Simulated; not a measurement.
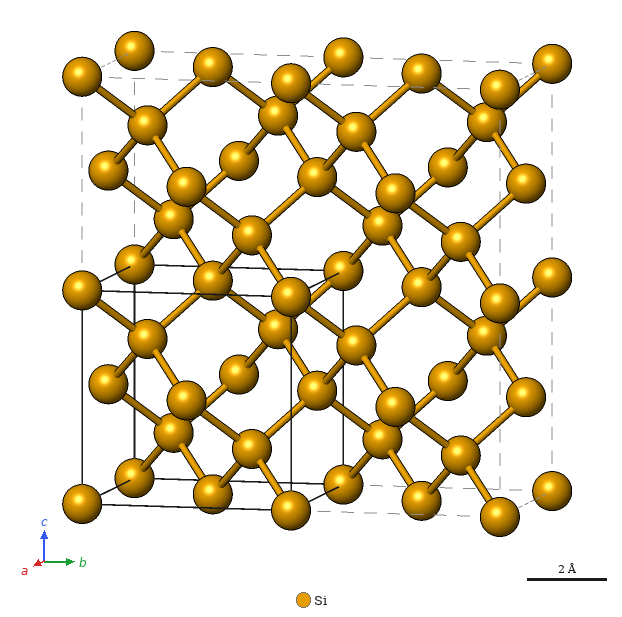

An orthographic ball-and-stick view of the structure, slightly off an axis. The conventional unit cell (solid box) is repeated to 1×2×2 cells.

Si, space group Fd-3m (No. 227), a = 5.47 Å, b = 5.47 Å, c = 5.47 Å, α = 90.00°, β = 90.00°, γ = 90.00°.

Results below were computed with an electronic-structure code, DFT PBE, scalar-relativistic, plane waves, PAW; the settings were plane-wave cutoff 420 eV, k-points about 0.25 Å⁻¹ apart, Gaussian smearing of 0.02 eV, no spin polarisation.

> What does the calculation say: metal or gapped?

A semiconductor at this level, with a gap of 0.65 eV on the k-mesh (the true edges may lie between mesh points, so the gap can be somewhat smaller).

The model was built from a structure listed in the Materials Project. It was relaxed with DFT PBE, scalar-relativistic, plane waves, PAW.

Timing: the PBE cell relaxation behind this (2 atoms in its input) took 5.3 s of wall time on 8 threads of Intel Xeon at 2.5 GHz (Skylake/Cascade Lake), with a peak memory of 0.34 GiB. The host was shared, and the program was a development build.
